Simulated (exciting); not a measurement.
# X-ray absorption near the N K edge of C₃N₄: the core exciton

C₃N₄, trigonal, space group R3m (No. 160), a = 4.784 Å and c = 10.707 Å. The absorbing N atom has two C at 1.33 Å as nearest neighbours. The all-electron program exciting solved the Bethe–Salpeter equation for the N K edge on LDA bands, with 26 empty bands on 3 × 3 × 3 k-points and a Lorentzian half width of 0.45 eV. The curves differ in how much of the interaction between the excited electron and the core hole they keep.

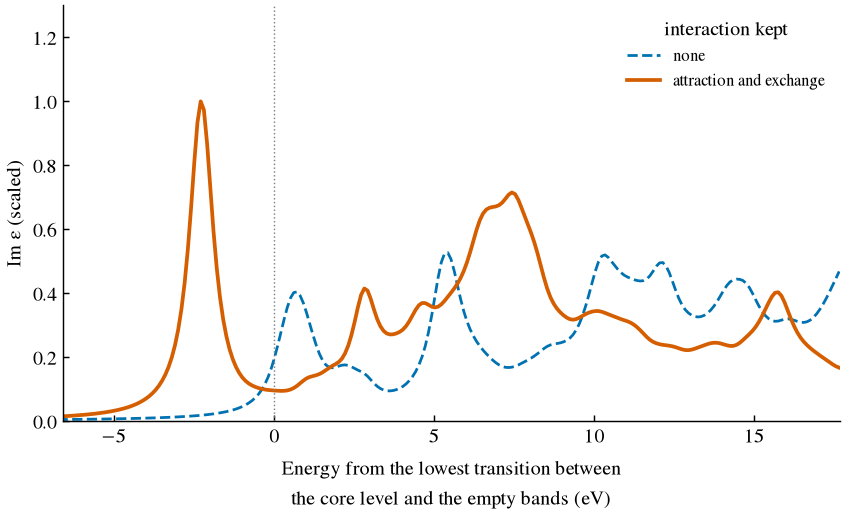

Of the absorption drawn, the part below 3 eV rises from 16 to 27 %: the attraction between the electron and the hole moves weight down. The maximum at −2.3 eV lies under the onset: there the electron is bound to the core hole. On 27 k-points such energies aren't converged. With 27 k-points the small features at higher energy aren't all real. Absolute edge energies aren't given, since Kohn–Sham levels miss them by far. The crystal has two inequivalent N sites; this is one of them. The run says nothing on whether this crystal structure is the stable one.

Unless a measurement is named, the values are calculated.

Run times and hardware (exciting, LDA, LAPW, C3N4, 7 atoms), on shared hosts:

| run | k-mesh | empty bands | hardware | wall time |
| --- | --- | --- | --- | --- |
| SCF | 4×4×4 | – | 2 MPI ranks of Arm Neoverse V1 | 7.8 min |
| core-level BSE, from stored matrix elements | 3×3×3 | 26 | 2 MPI ranks of Arm Neoverse V1 | 9.8 min |
| independent-particle core spectrum, from stored matrix elements | 3×3×3 | 26 | 2 threads of Arm Neoverse V1 | 1.5 s |

Each time is that of one step. Some steps read the files of earlier runs, which need not all be listed here.
